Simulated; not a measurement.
# V_O (site 1) in ZnP2O6 (C2/c): charge-transition levels and formation energies, part 2 of 2

Wanted: the transition levels of a vacancy in ZnP2O6 (C2/c), from a cell of 72 host atoms with 1 O taken out.

Place-levels on PBEsol runs: charge-transition levels and formation energies with image-charge correction and potential alignment at the atomic sites.

So far. Step 3 (Levels against the band edges, PBEsol): Under PBEsol the gap is 4.82 eV, (+2/+1) 1.07, (+1/0) 0.79, (0/−1) 5.07 (outside the gap) eV; the steps are inverted, so the lowest state changes at (+2/0) 0.93 eV.

**4. Effect of the sampling**

The relaxations' own energies give the levels at their sampling, for comparison.

levels.relax_mesh.yaml reads:

```yaml
host:
  run: host.relax.run
  levels_from: { run: edges.relax.run }
states: [qm1_M1.relax.run, q0.relax.run, qp1_M1.relax.run, qp2.relax.run]
chemical_potentials:
  O:
    energy: -558.282649
    dataset: "<sha256 of the dataset>"
```

Started as:

```sh
dft place-levels levels.relax_mesh.yaml -- --threads 4 --pin off --max-ram 7536MiB
```

Numbers of over 12 decimals in the logs are rounded to 6 here.

The program printed:

```text
[...]
(0/-1) 5.058 eV above the valence edge, in the conduction band
[...]
formation energy of charge +2: +2.151 eV with the Fermi level at the valence edge
formation energy of charge +1: +3.220 eV with the Fermi level at the valence edge
formation energy of charge 0: +4.005 eV with the Fermi level at the valence edge
formation energy of charge -1: +9.064 eV with the Fermi level at the valence edge
  edges by pbesol of host.levels_from (edges.relax.run), its mesh sampled to repeats of 29.96 Å (the valence edge +0.045 eV and the conduction edge -0.389 eV from those of the host's own run), gap 4.823 eV; the host is sampled to repeats of 10.20 Å
[... the lines on each state left out ...]
```

Run time: 0.13 s. Hardware: 4 threads of Arm Neoverse V2, shared host.

Levels between neighbouring charges, in eV above the valence top:

```
                        gap (eV)  (+2/+1)  (+1/0)  (0/−1)
one point at (¼, ¼, ¼)      4.82     1.07    0.79    5.06
  a 2×2×2 shifted mesh      4.82     1.07    0.79    5.07
```

Going from one point at (¼, ¼, ¼) to a 2×2×2 shifted mesh moves the levels that carry no band-filling term by up to 0.01 eV and formation energies against the elements by up to 0.02 eV.

**5. Placing the levels, LDA**

LDA on the same structure is run to see how far the result rests on the functional, though not on the errors that semilocal functionals share; the sampling changes too, to one point at (¼, ¼, ¼), so differences hold both changes.

qm1_M1.lda/input.yaml reads:

```yaml
crystal:
  checkpoint: "../qm1_M1.relax.run"
  host: checkpoint
total_charge: -1
basis:
  ecutwfc: 420
  xc_grid: 2
hamiltonian:
  xc: lda
kpoints:
  mp_grid: { grid: [1, 1, 1], shift: [0.25, 0.25, 0.25] }
magnetization:
  spin_polarized: true
  initial_magnetization: 1
  spin_locking: { lock_magnetization: hard }
scf:
  occupations: { method: fermi_dirac, width: 0.01 }
  max_iter: 100
output:
  forces: true
  eigenvalues: true
  charged_corrections:
    epsilon: [2.92, 3.0, 2.95]
    static_epsilon: [[6.07, 0.0, -0.33], [0.0, 7.97, 0.0], [-0.33, 0.0, 7.91]]
    defect_position: [0.479477, 0.676018, 0.447377]
checkpoint:
  write: "../qm1_M1.lda.run"
  compress: false
  write_wavefunctions: false
  write_every: 100000
```

Elapsed: 45 s, on 4 threads; peak memory 2.6 GiB; 2.9 min of CPU time.

levels.lda.yaml reads:

```yaml
host:
  run: host.lda.run
  levels_from: { run: edges.lda.run }
states: [qm1_M1.lda.run, q0.lda.run, qp1_M1.lda.run, qp2.lda.run]
geometry_from:
  qm1_M1.lda.run: qm1_M1.relax.run
  q0.lda.run: q0.relax.run
  qp1_M1.lda.run: qp1_M1.relax.run
  qp2.lda.run: qp2.relax.run
  host.lda.run: host.relax.run
chemical_potentials:
  O:
    energy: -552.351713
    dataset: "<sha256 of the dataset>"
```

Started as:

```sh
dft place-levels levels.lda.yaml -- --threads 4 --pin off --max-ram 7536MiB
```

The program printed:

```text
[...]
(0/-1) 5.201 eV above the valence edge, in the conduction band
[...]
formation energy of charge +2: +2.455 eV with the Fermi level at the valence edge
formation energy of charge +1: +3.676 eV with the Fermi level at the valence edge
formation energy of charge 0: +4.525 eV with the Fermi level at the valence edge
formation energy of charge -1: +9.726 eV with the Fermi level at the valence edge
  edges by lda of host.levels_from (edges.lda.run), its mesh sampled to repeats of 29.96 Å (the valence edge +0.047 eV and the conduction edge -0.385 eV from those of the host's own run), gap 4.791 eV; the host is sampled to repeats of 10.20 Å
[... the lines on each state left out ...]
```

Run time: 0.21 s. Hardware: 4 threads.

Under LDA the gap is 4.79 eV, (+2/+1) 1.22, (+1/0) 0.85, (0/−1) 5.20 (outside the gap) eV; the steps are inverted, so the lowest state changes at (+2/0) 1.04 eV.

**6. What a wrong or other choice does**

The levels are placed again with one choice changed, to see how much they rest on it.

levels.try1.yaml is levels.point.yaml with these lines changed:

```diff
-epsilon: [2.92, 3.0, 2.95]
-static_epsilon:
-  - [6.07, 0.0, -0.33]
-  - [0.0, 7.97, 0.0]
-  - [-0.33, 0.0, 7.91]
+epsilon: 500.0
+static_epsilon: 500.0
```

Started as:

```sh
dft place-levels levels.try1.yaml -- --threads 4 --pin off --max-ram 7536MiB
```

The program printed:

```text
[...]
(0/-1) 4.865 eV above the valence edge, in the conduction band
[...]
formation energy of charge +2: +1.200 eV with the Fermi level at the valence edge
formation energy of charge +1: +3.031 eV with the Fermi level at the valence edge
formation energy of charge 0: +4.015 eV with the Fermi level at the valence edge
formation energy of charge -1: +8.880 eV with the Fermi level at the valence edge
vertical -1 to 0: no energy, since no alignment is typed
vertical +1 to 0: no energy, since no alignment is typed
vertical +2 to 0: no energy, since no alignment is typed
[...]
[... the lines on each state left out ...]
```

Wall time 0.36 s (4 threads of Arm Neoverse V2, shared host).

The change: a very large dielectric constant, which removes the point-charge term and changes the alignment.

Levels in eV above the valence top; the changed ones are not the defect's:

```
           gap (eV)  (+2/+1)  (+1/0)  (0/−1)
  changed      4.82     1.83    0.98    4.87
as set up      4.82     1.07    0.79    5.07
```

The largest shift is 0.76 eV.

**7. Side by side**

Levels between neighbouring charges, in eV above each run's own valence top:

```
                                     gap (eV)  (+2/+1)  (+1/0)  (0/−1)  CPU time a state at this stage (restarts are quicker than cold starts)
         PBEsol, 2×2×2 shifted mesh      4.82     1.07    0.79    5.07                                                                 7.3 min
LDA on PBEsol structures, (¼, ¼, ¼)      4.79     1.22    0.85    5.20                                                                   2 min
```

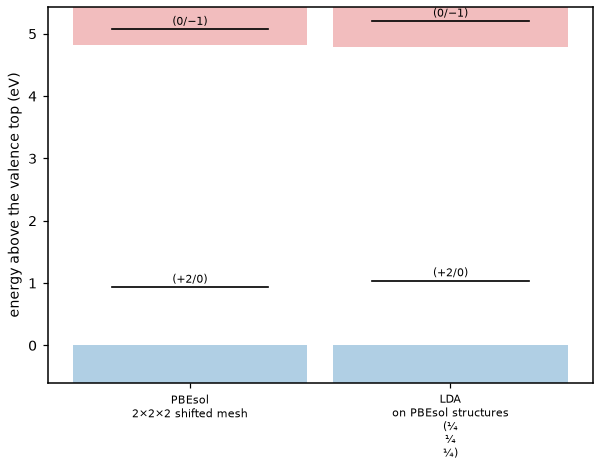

Levels between stable charges at each rung, each against its own band edges (shaded).

**8. What came out**

```yaml
gap_of_the_host: 4.82 eV (PBEsol)
level_plus_2_plus_1: 1.07 eV above the valence top, not a change between lowest states
level_plus_1_over_0: 0.79 eV above the valence top, not a change between lowest states
level_0_minus_1: 5.07 eV above the valence top, past the conduction bottom
level_plus_2_over_0: 0.93 eV above the valence top
lowest_of_the_charges_placed_just_above_the_valence_top_0p02_ev: +2
lowest_of_the_charges_placed_just_below_the_conduction_bottom_0p02_ev: 0
lowest_formation_energy_at_mid_gap_of_the_charges_run_elemental_references: 4.02 eV
```

What this shows: Of the charges placed (−1, 0, +1 and +2), the lowest changes at 0.93 eV (+2/0) above the valence top, in a gap of 4.82 eV. (+2/0) passes over charge +1, which lies 0.14 eV above the two there; a lower structure or spin state of it, if missed, would change that. Charges above +2 were not placed, so these runs say nothing of levels that involve them. States placed: +2 at 0 μB; +1 at 1 μB; 0 at 0 μB; −1 at 1 μB. Other spin states or structures, where not listed, weren't placed. Going from one point at (¼, ¼, ¼) to a 2×2×2 shifted mesh moves the levels that carry no band-filling term by up to 0.01 eV and formation energies against the elements by up to 0.02 eV. Keep in mind: PBEsol makes the gap too small and tends to spread out bound carriers; where a gas molecule sets a chemical potential or the host's formation energy, its binding is uncorrected.

[Logs are printed without paths, hosts, clocks, repeated set-up lines and the standing remarks that a program may print on its own settings, such as how far it seeks lower states.]

[Hosts, paths, dates, database ids (printed as entryN), source tags and the programs' standing remarks are cut or masked in the printed files.]

[Where a table of states has a column of steps, it counts the stored structures, which are thinned; the runs took as many ionic steps or more.]

[A defect's name tells the site on which it was built; relaxed atoms can leave that site.]

[For some hosts the program warned that the k-mesh of the response run may be too coarse for force constants and the static dielectric constant; such warnings are not shown here.]
